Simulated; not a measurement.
# Geometry relaxation, with input and output: GaBrCl$_{2}$

System: GaBrCl$_{2}$.
Method: RKS PBE0-D4/def2-TZVP.

Figures and captions count atoms from 1; the log counts them from 0 in places.

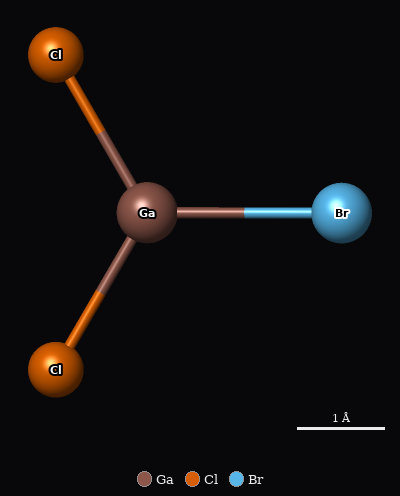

Figure 1. The starting structure (ball-and-stick view, seen on its broad side). Sticks mark near contacts.

**Input file**
```yaml
crystal:
  periodic: [false, false, false]
  atoms:
    - {symbol: Ga, position_ang: [-0.503275, -0.657654, 0.193041]}
    - {symbol: Cl, position_ang: [0.475124, -1.921597, -1.196037]}
    - {symbol: Cl, position_ang: [-2.242431, 0.388407, -0.411481]}
    - {symbol: Br, position_ang: [0.186431, -0.576571, 2.343316]}
basis:
  gaussian: {orbitals: def2-TZVP}
hamiltonian: {xc: pbe0, dispersion: d4}
relax: {f_tol: 0.005, max_steps: 200}
```

Machine: 8 threads of Intel Xeon, 31 GiB of memory available, shared host.

Command:
```bash
dft run in.yaml --threads 8 --pin off --events-out ev --progress --plain --max-ram 19148MiB
```

**The program's output**
```
Functional definition: PBE0
  name "PBE0"
  cite "Adamo & Barone, J. Chem. Phys. 110, 6158 (1999) doi:10.1063/1.478522"
  cite "Perdew, Burke & Ernzerhof, Phys. Rev. Lett. 77, 3865 (1996) doi:10.1103/PhysRevLett.77.3865"
  parent pbe
  parameter a = 0.25
  parameter kappa = 0.804
  parameter beta = 0.06672455060314922
  exchange = (1 - a)*pbe_x(kappa = kappa, mu = beta*pi^2/3) + a*exact_x
  correlation = pbe_c(beta = beta)
1362 factors; their error is unknown
mean field evaluation 1: about -147449.8755 eV, gradient 2.9e1 eV
mean field evaluation 2: about -147448.7651 eV, gradient 4.3e1 eV
mean field evaluation 4: about -147451.2342 eV, gradient 8.1e-1 eV
mean field evaluation 8: about -147451.2362 eV, gradient 1.4e-2 eV
mean field evaluation 16: about -147451.9290 eV, gradient 4.6e-5 eV
mean field -147451.92896826 eV, -5418.7584430765 hartree, gradient 4.6e-5 eV, S^2 0.000000; 0 other end points of the search recorded, 0 dependent functions left out
the calculation of the forces begins
reference -147451.92899499 eV, -5418.7584440588 hartree; 50, 50 occupied and 120, 120 virtual orbitals, 1362 factors
relax step   1: F+E_penalty+E_count = -147452.06846389 eV  Δ(F+E_penalty+E_count) = +0.000e0 eV  max|allowed force component| = 1.358e-1 eV/Å  Δτ_max = 0.0000 Å  (28 SCF iters, accepted)
these checks for a lower state are left out or cut short: starts, cluster_reference, orbital_swaps, neighbouring_geometries, increment
1362 factors; their error is unknown
mean field -147451.93391222 eV, -5418.7586247637 hartree, gradient 2.6e-5 eV, S^2 0.000000; 0 other end points of the search recorded, 0 dependent functions left out
the calculation of the forces begins
reference -147451.93393893 eV, -5418.7586257450 hartree; 50, 50 occupied and 120, 120 virtual orbitals, 1362 factors
relax step   2: F+E_penalty+E_count = -147452.07356309 eV  Δ(F+E_penalty+E_count) = -5.099e-3 eV  max|allowed force component| = 4.443e-2 eV/Å  Δτ_max = 0.0312 Å  (29 SCF iters, accepted)
these checks for a lower state are left out or cut short: starts, cluster_reference, orbital_swaps, neighbouring_geometries, increment
1362 factors; their error is unknown
mean field evaluation 32: about -147451.9345 eV, gradient 2.5e-5 eV
mean field -147451.93447595 eV, -5418.7586454801 hartree, gradient 2.5e-5 eV, S^2 0.000000; 0 other end points of the search recorded, 0 dependent functions left out
the calculation of the forces begins
reference -147451.93450265 eV, -5418.7586464613 hartree; 50, 50 occupied and 120, 120 virtual orbitals, 1362 factors
relax step   3: F+E_penalty+E_count = -147452.07415189 eV  Δ(F+E_penalty+E_count) = -5.888e-4 eV  max|allowed force component| = 1.697e-3 eV/Å  Δτ_max = 0.0151 Å  (30 SCF iters, accepted)
```

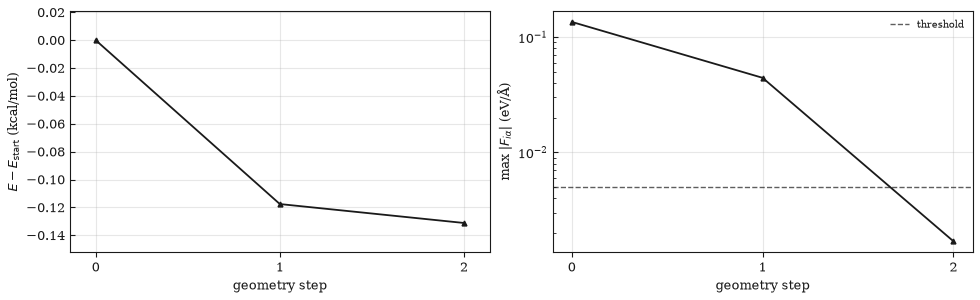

Figure 2. Progress of the relaxation, step by step (the first geometry is step 0 here and step 1 in the log).

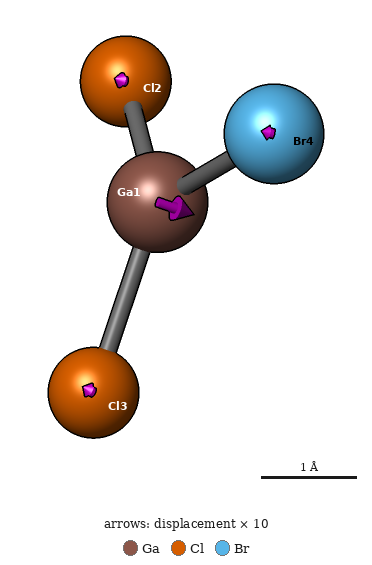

Figure 3. The starting structure with the displacements as pink arrows, magnified 10 times (ball-and-stick view, seen at a tilt). The two geometries are laid on each other by the best rigid fit. The energy falls by 0.13 kcal/mol in 2 geometry steps. The largest force component goes from 0.14 to 0.0017 eV/Å. The largest move after the best rigid fit is that of Ga1, 0.046 Å. By element the largest moves are Ga 0.046 Å, Cl 0.016 Å, Br 0.015 Å. Distances before and after: Ga1–Br4 2.260 → 2.255 Å. (Atoms are counted from 1 in the order of the input.)

```
1362 factors; their error is unknown
mean field -147451.93447595 eV, -5418.7586454801 hartree, gradient 2.5e-5 eV, S^2 0.000000; 1 other end points of the search recorded, 0 dependent functions left out
the calculation of the forces begins
reference -147451.93450265 eV, -5418.7586464613 hartree; 50, 50 occupied and 120, 120 virtual orbitals, 1362 factors
Total energy: -147452.07417859 eV, -5418.7637794577 hartree
Atom 0 at    -0.530172    -0.693376     0.205053 Å, force    -0.000460    -0.000439    -0.000301 eV/Å
Atom 1 at     0.483271    -1.908155    -1.198173 Å, force     0.000078     0.000528     0.001109 eV/Å
Atom 2 at    -2.231335     0.399342    -0.414468 Å, force     0.000843    -0.000122     0.000889 eV/Å
Atom 3 at     0.194085    -0.565226     2.336427 Å, force    -0.000462     0.000033    -0.001697 eV/Å
Dipole moment:     0.021979     0.003978     0.064418 e Å
```

**Trajectory as extended XYZ (Å, eV, eV/Å), 3 frames, from step=1 to step=3**
```
4
Properties=species:S:1:pos:R:3:forces:R:3 step=1 energy=-147452.06846
Ga   -0.5033   -0.6577    0.1930   -0.0978  -0.1358   0.0611
Cl    0.4751   -1.9216   -1.1960    0.0101   0.0766   0.0211
Cl   -2.2424    0.3884   -0.4115    0.0778   0.0191   0.0015
Br    0.1864   -0.5766    2.3433    0.0099   0.0401  -0.0837
4
Properties=species:S:1:pos:R:3:forces:R:3 step=2 energy=-147452.07356
Ga   -0.5214   -0.6817    0.2011   -0.0350  -0.0444   0.0095
Cl    0.4809   -1.9126   -1.1970    0.0055   0.0218   0.0027
Cl   -2.2349    0.3959   -0.4129    0.0208   0.0088  -0.0018
Br    0.1912   -0.5690    2.3376    0.0087   0.0138  -0.0104
4
Properties=species:S:1:pos:R:3:forces:R:3 step=3 energy=-147452.07415
Ga   -0.5302   -0.6934    0.2051   -0.0005  -0.0004  -0.0003
Cl    0.4833   -1.9082   -1.1982    0.0001   0.0005   0.0011
Cl   -2.2313    0.3993   -0.4145    0.0008  -0.0001   0.0009
Br    0.1941   -0.5652    2.3364   -0.0005   0.0000  -0.0017
```

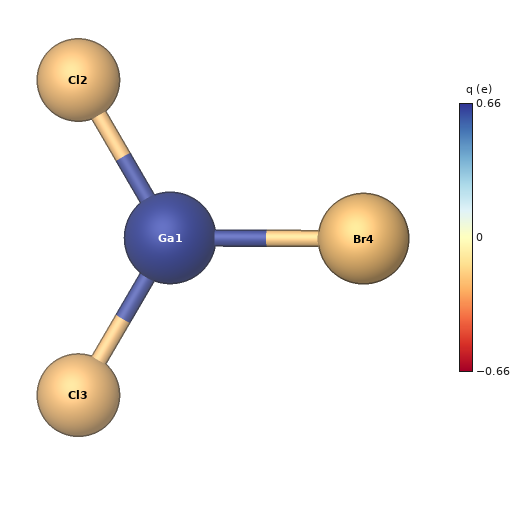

Figure 4. Mulliken charges, as the colour of each atom (ball-and-stick view, seen on its broad side; atoms are numbered from 1 in the order of the input; Mulliken charges depend strongly on the basis). By element: Ga +0.63, Cl −0.22 and Br −0.20 e.

**Key numbers**

```json
{"quantity": "outcome", "value": "converged"}
{"quantity": "total energy", "value": "−147452.0742 eV"}
{"quantity": "mean-field energy", "value": "−147451.9345 eV"}
{"quantity": "dispersion energy", "value": "−0.1397 eV"}
{"quantity": "SCF solution under orbital rotations", "value": "stable"}
{"quantity": "largest force (length of the vector) at the end", "value": "0.002 eV/Å"}
{"quantity": "dipole moment", "value": "0.33 D"}
{"quantity": "wall time", "value": "5.5 s (CPU time 36 s)"}
{"quantity": "peak memory", "value": "0.61 GiB"}
```
